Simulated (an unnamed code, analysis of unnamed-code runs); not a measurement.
# Al2O3 (R-3c): O_i (8-fold void), q = 0, part 2 of 2

How does the lattice of Al2O3 (R-3c) respond to O_i (8-fold void) at charge 0, and which states lie at the filling edge? The model is a cell of 80 host atoms with 1 O put in.

unnamed code; plane-wave PAW DFT, PBE; relaxation and single points of a defect supercell.

So far: The structure; Relaxing the atoms, PBE.

## 2. Relaxing the atoms, PBE (continued)

Level of this step: plane-wave PAW DFT, PBE; relaxation of all atoms of a defect supercell; PAW set soft_1 (unnamed code).

Relaxation path:

| step | energy less that of the first step (eV) | largest force component (eV/Å) |
| --- | --- | --- |
| 1 | 0.0000 | 3.7101 |
| 2 | -2.4366 | 1.4474 |
| 3 | -3.2861 | 0.2946 |
| 4 | -3.3037 | 0.0341 |
| 5 | -3.3041 | 0.0128 |
| 6 | -3.3041 | 0.0011 |

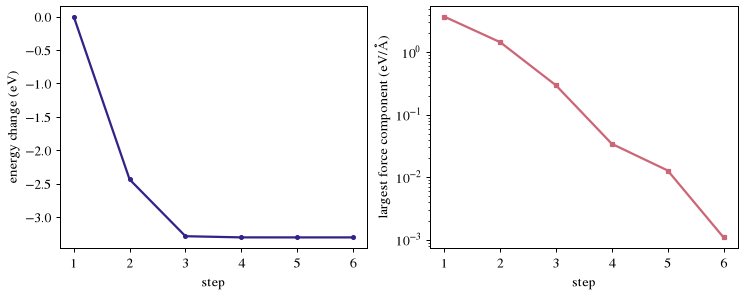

Energy and largest force along the relaxation.

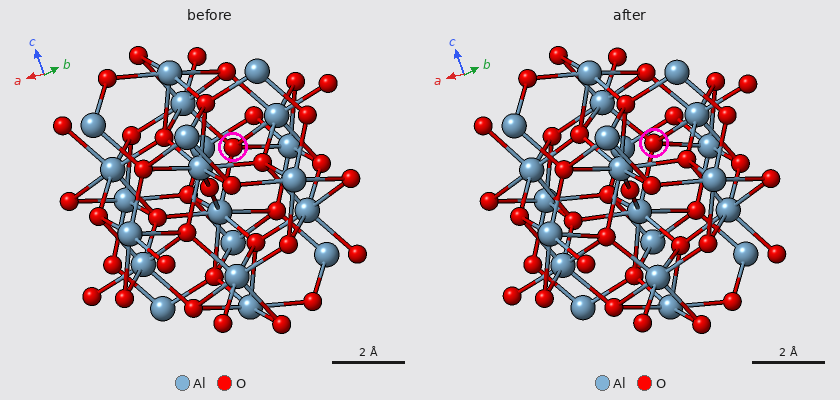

Before and after: the atoms that start within 5 Å of the centre. O10, which moves most, is ringed if it is among them.

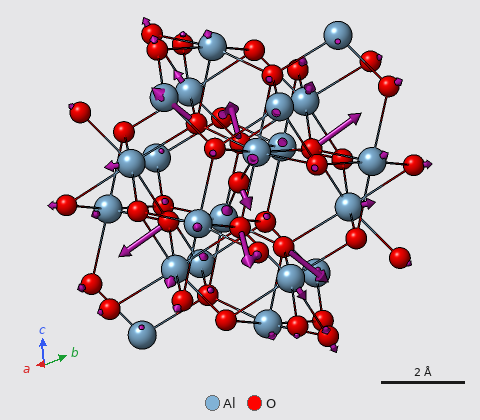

Displacements in the relaxation from the typed sites near the centre, exaggerated, the mean shift taken out; the longest in the cell stands for 0.17 Å.

The atoms that moved most (Å, from the sites as typed, ahead of the random displacement, the mean shift of all atoms taken out):

| atom | dx | dy | dz | length |
| --- | --- | --- | --- | --- |
| O10 | -0.055 | -0.150 | -0.069 | 0.174 |
| O47 | 0.101 | -0.122 | 0.069 | 0.173 |
| O28 | -0.156 | -0.028 | 0.069 | 0.173 |
| O59 | 0.156 | 0.026 | -0.069 | 0.172 |
| O36 | -0.101 | 0.121 | -0.069 | 0.172 |
| O75 | 0.054 | 0.147 | 0.069 | 0.172 |
| O81 | 0.005 | 0.076 | -0.001 | 0.076 |
| Al1 | 0.013 | -0.049 | 0.011 | 0.052 |

The largest force component ends at 0.0011 eV/Å, within the tolerance of 0.01 eV/Å. The energy fell by 3.30 eV, counted from the randomly displaced start.

Neighbours of O81 at the end:

| atom | distance (Å) |
| --- | --- |
| Al12 | 1.894 |
| Al63 | 1.895 |
| O59 | 2.164 |
| O36 | 2.164 |
| O10 | 2.164 |
| O28 | 2.165 |
| O47 | 2.165 |
| O75 | 2.165 |

## 3. Levels and charges at this geometry

This run also reports how far each state near the gap is spread, and the spin density at the nuclei.

q0_M2.point/input.yaml reads:

```yaml
crystal:
  checkpoint: "../q0_M2.relax_smeared.run"
  host: checkpoint
basis:
  ecutwfc: 420
  xc_grid: 2
hamiltonian:
  xc: pbe
  pseudopotentials: { kind: paw, paw: { folder: soft_1 } }
kpoints:
  mp_grid: { grid: [1, 1, 1] }
magnetization:
  spin_polarized: true
  initial_magnetization: 2
  spin_locking: { lock_magnetization: hard }
scf:
  occupations: { method: fermi_dirac, width: 0.01 }
  max_iter: 60
output:
  forces: true
  eigenvalues: true
  charged_corrections:
    epsilon: [3.29, 3.29, 3.26]
    static_epsilon: [9.66, 9.66, 11.75]
    defect_position: [0.494839, 0.495925, 0.009237]
  eigenstates: { localisation: true }
  populations: true
  efg: {}
  band_densities: [{ bands: [v1, v1] }, { bands: [c1, c1] }]
  write_density: true
  write_potential: true
  volumetric_format: npy
checkpoint:
  read: "../q0_M2.relax_smeared.run"
  write: "../q0_M2.point.run"
  compress: false
  write_wavefunctions: false
  write_every: 100000
```

The run is started by

```sh
> dft run input.yaml --threads 4 --pin off --max-ram 7536MiB --backend cpu --events-out ev --progress --plain --runs-dir out
```

Numbers of over 12 decimals in the logs are rounded to 6 here.

Output:

```text
[...]
Warning: at least one further symmetry operation maps every atom of the structure, as the run holds it, onto an atom to within 2.86e-5 (fractional), and is not used: no operation is sought that the atoms, as the run holds them, miss by more than 2.00e-5, [...]
crystal.checkpoint: the structure is that of <dir>, a `relax` run, at its step 6: its result, under pbe at a charge of 0 e; 81 atoms read, 0 with a starting moment; crystal.structure_sha256 for this input is
[...]
Crystal: 81 atoms, lattice volume = 700.532 Å³
Basis set: ecut = 420 eV, 13721 PW (Γ), exchange–correlation on 144×144×144 points (8 copies of the dense FFT grid, shifted against one another)
Bands: 277, of which v1, the nominal top of the filled ones, is band 195 counted from 1 (194 counted from 0)
Symmetry: 1 space group operations
[...]
k-points: 1
[...]
Starting moments: Σ|m| = 2 μB on 81 of 81 sites; this step starts from the density that it was given
[...]
SCF iter   1: F=—  HF=-45116.341219 eV  |F-HF|=—  |Δ(HF+E_count)|=         —  Δρ=1.15e-6 (↑8.79e-7 ↓1.15e-6)  dr2=1.97e-8  dr2_m=1.02e-9  M=2.000 μB ∫|m|=2.147 μB  β_m=0.30  ethr=1.60e-11  ⟨swp⟩=3.5  Hψ=1316  notcnv=0
[...]
SCF iter   2: F=-45116.341219 eV  HF=-45116.341219 eV  |F-HF|=2.47e-10  |Δ(HF+E_count)|=   3.15e-9  Δρ=4.30e-7 (↑3.84e-7 ↓4.30e-7)  dr2=2.02e-9  dr2_m=4.50e-10  M=2.000 μB ∫|m|=2.147 μB  ethr=5.04e-12  ⟨swp⟩=7.0  Hψ=2336  notcnv=0
SCF 1 converged in 2 iterations: F = -45116.341219 eV  dr2 = 2.02e-9
[...]
SCF converged after 2 iterations
Magnetization: 2.0000 μB (196.0000 up, 194.0000 down)
Absolute magnetization: 2.1474 μB (∫|ρ↑−ρ↓|, with the PAW one-centre terms)
[...]
Per-site moments (μB) at R_I (Å): [(-0.000363089, 0.767914), (0.000778253, 0.766686), (-1.7035933933932396e-5, 0.771815), [... 78 left out ...]
Free energy (F): -45116.341219 eV
[...]
Internal energy: -45116.341219 eV  (E = F + TS)
E sigma→0 (E₀):  -45116.341219 eV
Fermi energy:    8.946818 (↑ 10.727287, ↓ 8.946818) eV
[...]
--- Forces (eV/Å), atoms counted from 1 ---
  atom   1  Al     0.00006994    -0.00013223    -0.00000243
  atom   2  Al    -0.00007055    -0.00065830     0.00019907
  [... 7 atoms left out ...]
  atom  10  O      0.00010291     0.00060619     0.00034703
  [... 1 atom left out ...]
  atom  12  Al     0.00021053    -0.00006323    -0.00051684
  [... 15 atoms left out ...]
  atom  28  O     -0.00027782     0.00016130    -0.00039218
  [... 7 atoms left out ...]
  atom  36  O     -0.00036404    -0.00055247    -0.00017126
  [... 10 atoms left out ...]
  atom  47  O      0.00061890     0.00014520    -0.00007986
  [... 11 atoms left out ...]
  atom  59  O     -0.00027277    -0.00039638    -0.00003878
  [... 3 atoms left out ...]
  atom  63  Al    -0.00069651    -0.00018943     0.00105776
  [... 11 atoms left out ...]
  atom  75  O     -0.00034310    -0.00019655    -0.00008067
  [... 5 atoms left out ...]
  atom  81  O      0.00038138     0.00016482     0.00039875
  max |Σ_I F_I| component: 1.98e-5 eV/Å
--- PAW observables at the nuclei: V_zz in 10²¹ V/m², potentials from the cell's mean, atoms counted from 1 ---
  atom   1  Al V_zz =    -0.561274   η = 0.7629   by run symmetry: allowed
            electrostatic potential = -1230.963038 V   contact ρ = 10123.232948 e/Å³   contact ρ_s (e/Å³): all electrons -0.010491, valence -0.010234
  [... 16 lines on atoms farther from the defect left out ...]
  atom  10  O  V_zz =    +2.454539   η = 0.9110   by run symmetry: allowed
[...]
atom  12  Al V_zz =    -1.021514   η = 0.0004   by run symmetry: allowed
[...]
atom  28  O  V_zz =    +2.455293   η = 0.9132   by run symmetry: allowed
[...]
atom  36  O  V_zz =    +2.453107   η = 0.9109   by run symmetry: allowed
[...]
atom  47  O  V_zz =    +2.456144   η = 0.9147   by run symmetry: allowed
[...]
atom  59  O  V_zz =    +2.452025   η = 0.9104   by run symmetry: allowed
[...]
atom  63  Al V_zz =    -1.009867   η = 0.0006   by run symmetry: allowed
[...]
atom  75  O  V_zz =    +2.457953   η = 0.9152   by run symmetry: allowed
[...]
atom  81  O  V_zz =   -14.238243   η = 0.0002   by run symmetry: allowed
[...]
--- Band table (eV) ---
[...]
--- Löwdin populations: 81 sites ---
  site symbol       q [e]    m [muB]
     0     Al      1.7256    -0.0043
     1     Al      1.7243     0.0011
  [... 7 atoms left out ...]
     9      O      6.7405     0.1295
  [... 1 atom left out ...]
    11     Al      1.7300    -0.0190
  [... 15 atoms left out ...]
    27      O      6.7406     0.1292
  [... 7 atoms left out ...]
    35      O      6.7405     0.1295
  [... 10 atoms left out ...]
    46      O      6.7406     0.1291
  [... 11 atoms left out ...]
    58      O      6.7404     0.1296
  [... 3 atoms left out ...]
    62     Al      1.7301    -0.0189
  [... 11 atoms left out ...]
    74      O      6.7407     0.1290
  [... 5 atoms left out ...]
    80      O      6.2837     1.2152
  spilling = 0.007517 (of n_electrons = 390.000000)
--- Band densities, each state counted as filled ---
  window                                       electrons  max residual (eV)  cut levels
  bands: [v1, v1]                    1.000000 + 1.000000             7.2e-5           2
  bands: [c1, c1]                    1.000000 + 1.000000             7.2e-5           2
```

Run time: 19 s. Hardware: 4 threads of Arm Neoverse V1, shared host; peak memory 1.3 GiB.

From eigenstates.tsv, first k-point; energies on the run's zero. The participation number counts the atoms that a state is spread over, of 81; bands count from 0.

| spin | band | energy (eV) | occupation | participation | largest share on | share |
| --- | --- | --- | --- | --- | --- | --- |
| down | 188 | 7.236 | 1.00 | 32.3 | O37 | 0.07 |
| down | 189 | 7.261 | 1.00 | 31.4 | O8 | 0.06 |
| down | 190 | 7.414 | 1.00 | 51.1 | O16 | 0.02 |
| down | 191 | 7.414 | 1.00 | 51.1 | O19 | 0.03 |
| down | 192 | 7.454 | 1.00 | 52.5 | O5 | 0.03 |
| down | 193 | 8.330 | 1.00 | 7.6 | O81 | 0.28 |
| down | 194 | 9.570 | 0.00 | 3.0 | O81 | 0.54 |
| down | 195 | 9.571 | 0.00 | 3.0 | O81 | 0.54 |
| down | 196 | 13.403 | 0.00 | 80.0 | O6 | 0.01 |
| down | 197 | 15.899 | 0.00 | 77.5 | O25 | 0.02 |
| down | 198 | 15.939 | 0.00 | 75.9 | O26 | 0.02 |
| up | 190 | 7.373 | 1.00 | 49.4 | O16 | 0.03 |
| up | 191 | 7.373 | 1.00 | 49.4 | O20 | 0.03 |
| up | 192 | 7.441 | 1.00 | 52.2 | O5 | 0.03 |
| up | 193 | 7.841 | 1.00 | 9.1 | O81 | 0.24 |
| up | 194 | 8.059 | 1.00 | 6.1 | O81 | 0.32 |
| up | 195 | 8.059 | 1.00 | 6.1 | O81 | 0.32 |
| up | 196 | 13.389 | 0.00 | 80.1 | O6 | 0.01 |
| up | 197 | 15.885 | 0.00 | 77.7 | O25 | 0.02 |
| up | 198 | 15.927 | 0.00 | 76.4 | O26 | 0.02 |
| up | 199 | 16.475 | 0.00 | 72.9 | Al64 | 0.02 |
| up | 200 | 16.561 | 0.00 | 39.7 | Al12 | 0.08 |

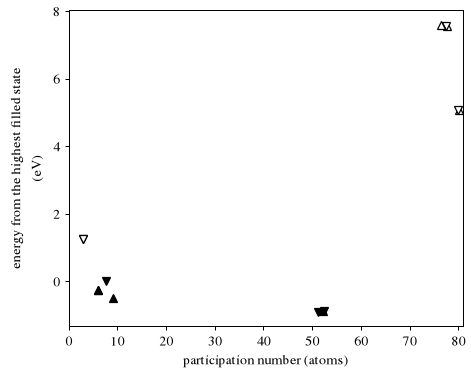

States next to the filling edge at the first k-point: energy against spread. Filled marks are occupied, open marks empty; triangles up and down are the spins.

Under PBE at the zone centre alone, the highest filled state is spin down, spread over 8 of 81 atoms, and the lowest empty one, 1.24 eV above it, is spin down, spread over 3 of 81 atoms.

Valence electrons by atom (Löwdin), nearest atoms first, with the excess over far atoms of the same element, which can also hold differences between inequivalent host sites (the log counts sites from 0):

| atom | distance from the centre (Å) | electrons | excess |
| --- | --- | --- | --- |
| O81 | 0.07 | 6.284 | -0.506 |
| Al12 | 1.90 | 1.730 | 0.006 |
| Al63 | 1.90 | 1.730 | 0.006 |
| O10 | 2.11 | 6.740 | -0.049 |
| O47 | 2.12 | 6.741 | -0.049 |
| O28 | 2.16 | 6.741 | -0.049 |
| O59 | 2.17 | 6.740 | -0.049 |
| O36 | 2.21 | 6.740 | -0.049 |

The largest moments in the atoms' spheres: O81 1.06, O59 0.11, O36 0.11, O10 0.11, O28 0.11, O47 0.11 μB.

Isotropic hyperfine couplings from the contact spin densities (Fermi contact term with core polarisation, no dipolar part), the largest:

| atom | isotope | distance from the centre (Å) | contact spin density (e/Å³) | A (MHz) |
| --- | --- | --- | --- | --- |
| O81 | 17O | 0.07 | 0.521 | -23.4 |
| Al12 | 27Al | 1.90 | -0.162 | -14.0 |
| Al63 | 27Al | 1.90 | -0.162 | -14.0 |
| O59 | 17O | 2.17 | 0.234 | -10.5 |
| O36 | 17O | 2.21 | 0.234 | -10.5 |
| O10 | 17O | 2.11 | 0.234 | -10.5 |
| O28 | 17O | 2.16 | 0.233 | -10.5 |
| O47 | 17O | 2.12 | 0.233 | -10.5 |
| O75 | 17O | 2.22 | 0.233 | -10.4 |
| Al32 | 27Al | 3.74 | 0.0163 | 1.4 |

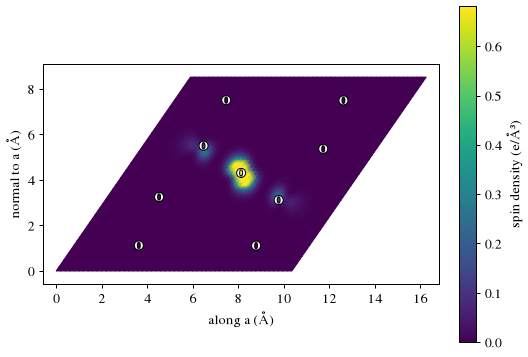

Spin density in the ac plane at fractional y = 0.496, through the centre, with atoms of O within 0.45 Å of it.

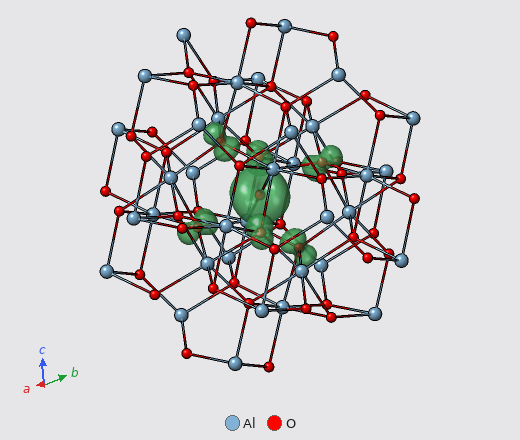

Surface of spin density = 0.077 e/Å³, which holds about 70 % of the integral of its size. Atoms within 5.5 Å of the centre are drawn.

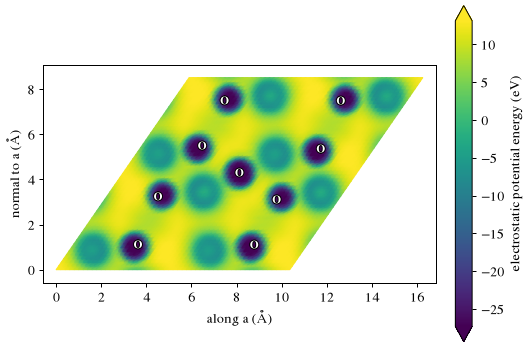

Electrostatic potential energy in the ac plane at fractional y = 0.496, through the centre, with atoms of O within 0.45 Å of it. With pseudopotentials it is smooth inside the atoms' cores, unlike the true potential.

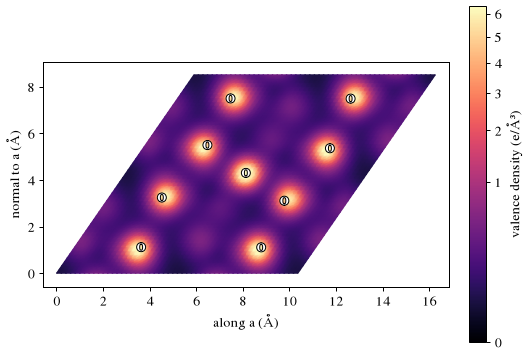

Valence density in the ac plane at fractional y = 0.496, through the centre, with atoms of O within 0.45 Å of it. It is the smooth field of the valence electrons, not physical close to the nuclei. The colour scale is stretched toward low values.

From the caveats of place-levels on the PBE run of this state at the zone centre alone, each cut to its opening words:

- charge 0 (2 μB): its only k-point is the zone centre, where a defect's energies can be off by tenths of an eV or more
- charge 0 (2 μB): its displacements don't fall off away from the defect: farther atoms stand 0.013 Å off the host's places
- charge 0 (2 μB): flagged: stability check not made

## 4. Results

| Quantity | Value |
| --- | --- |
| charge | 0 |
| total moment | 2.00 μB, locked in the input |
| energy over the lowest state of this charge, uncorrected | 1.70 eV |
| energy gained in the first finished relaxation of this state as set up | 3.30 eV, from the start as set up |
| largest displacement from the places given at the start | 0.17 Å |
| neighbours of O81 | Al 1.89, Al 1.89, O 2.16, O 2.16, O 2.16, O 2.16, O 2.16, O 2.16 Å |
| highest filled state at the first k-point | spin down, spread over 8 of 81 atoms |
| lowest empty state at the first k-point | 1.24 eV above it, spin down, spread over 3 of 81 atoms |
| largest moment in an atom's sphere | 1.06 μB on O81 |
| largest contact hyperfine coupling | -23 MHz (17O, O81) |

In words: At charge 0 the cell relaxes by 3.30 eV from its start (a figure that depends in part on that start) in its first finished relaxation; after the last one (PBE) atoms stand up to 0.17 Å from the places given at the start; at the first k-point the highest filled state is spread over 8 of 81 atoms and the lowest empty one lies 1.24 eV above it. place-levels (PBE) holds charge 0 at 0 μB (lowest) and 2 μB (1.70 eV over the lowest), and puts (0/−1) at 3.49 eV above the valence top, with a gap of 5.85 eV. Another run of this charge, with another spin or start, lies 1.70 eV lower under PBE at the zone centre alone, so this is not the ground state. The energy fell by 3.304 eV from the randomly displaced start; against the sites as typed, O10 ends farthest off, by 0.17 Å, once the mean shift is taken out. Keep in mind: sampling at the zone centre alone can move energies of charged and open-shell states by tenths of an eV or more in cells of this size; PBE makes the gap too small and tends to spread out bound carriers.

[Logs are printed without paths, hosts, clocks, repeated set-up lines and the standing remarks that a program may print on its own settings, such as how far it seeks lower states.]

[Hosts, paths, dates, database ids (printed as entryN), source tags and the programs' standing remarks are cut or masked in the printed files.]

[A defect's name tells the site on which it was built; relaxed atoms can leave that site.]

[For some hosts the program warned that the k-mesh of the response run may be too coarse for force constants and the static dielectric constant; such warnings are not shown here.]
